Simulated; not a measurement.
# Al on the As site in AlAs: how the atoms around it move

Al on the As site in AlAs, a crystal with space group F4̄3m: charge state −2, in a supercell of 54 atoms whose total spin moment was set to 2 μB. The atoms were relaxed with r²SCAN.

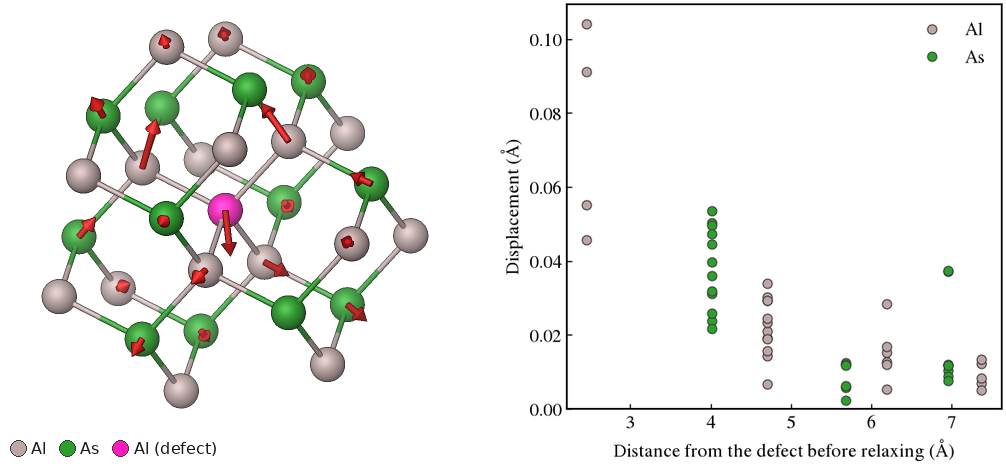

Left: the surroundings of the defect before relaxing, with arrows 14 times as long as the displacements. Right: how far each other atom moves.

The nearest neighbours of the Al atom are four Al. Their distance from it grows from 2.46 to 2.49 Å on average. They don't all do so alike: afterwards they lie between 2.45 and 2.53 Å away. Most of their motion is sideways. The largest displacement of another atom is 0.10 Å; beyond 6.0 Å, half the shortest distance between a defect and its periodic image, no atom moves by more than 0.04 Å.

Run time: 27 min on 4 threads of Arm Neoverse V2, shared host (relaxation of atoms, r2SCAN, spin-polarised, Al14As13, 54 atoms, charge -2, k-mesh 2×2×2, cutoff 500 eV).
